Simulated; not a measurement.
The input:

```
crystal:
  lattice:
    - [0.0, 3.821, 3.821]
    - [3.821, 0.0, 3.821]
    - [3.821, 3.821, 0.0]
  atoms:
    - { symbol: Th, position: [0.5, 0.5, 0.5] }
    - { symbol: Th, position: [0.75, 0.75, 0.75] }
    - { symbol: Ir, position: [0.125, 0.125, 0.125] }
    - { symbol: Ir, position: [0.625, 0.125, 0.125] }
    - { symbol: Ir, position: [0.125, 0.125, 0.625] }
    - { symbol: Ir, position: [0.125, 0.625, 0.125] }
kpoints:
  mp_grid: { grid: [7, 7, 7] }
  band_path:
    path:
      - [0.0, 0.0, 0.0]
      - [0.5, 0.0, 0.5]
      - [0.625, 0.25, 0.625]
      - [0.375, 0.375, 0.75]
      - [0.0, 0.0, 0.0]
      - [0.5, 0.5, 0.5]
      - [0.5, 0.25, 0.75]
      - [0.5, 0.0, 0.5]
    npoints: 8
scf:
  occupations: { method: fermi_dirac, width: 0.03 }
hamiltonian:
  xc: pbe
  pseudopotentials: { kind: paw }
output:
  forces: true
  stress: true
  eigenvalues: true
  efg: { contact_densities: true }
  populations: true
  bader: true
  dos: { projected: true, de: 0.2, e_range: [-14, 8] }
```

What does the calculation give for the electronic structure? The path is Γ–X–U–K–Γ–L–W–X.

A metal: 4 bands cross the Fermi level along this path. At W the nearest levels lie 0.37 eV below and 0.68 eV above the Fermi level. The density of states at the Fermi level is about 5.4 per eV and cell (mean within 0.25 eV), or 0.9 per atom. By projected weight, the states within 0.3 eV of the Fermi level are Ir (55 %) and Th (45 %).

The cell is at 6 GPa in this functional. Spin-orbit coupling is left out, which matters for Th and Ir.

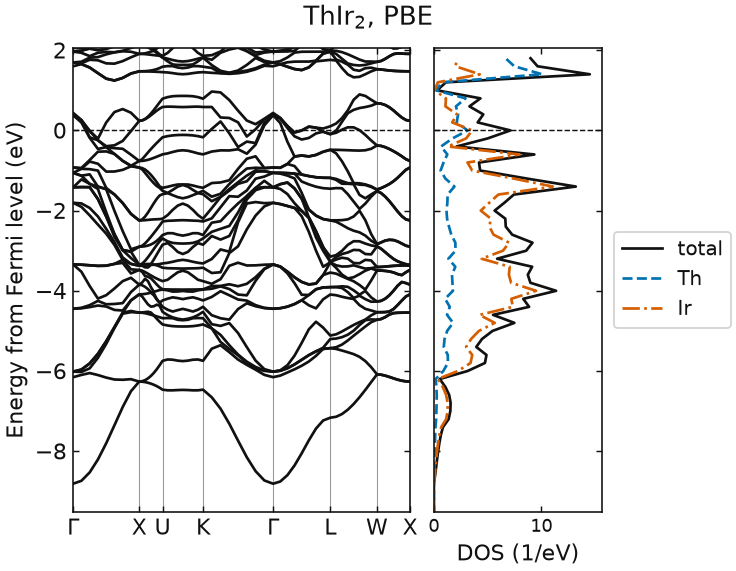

Band structure and density of states. Energies are counted from the Fermi level. The path runs straight from each named point to the next. The partial curves are projected on Löwdin-orthogonalised atomic shells.

The run behind this (6 atoms in its input) took 21 s on 2 threads (processor not recorded). The program was a development build.
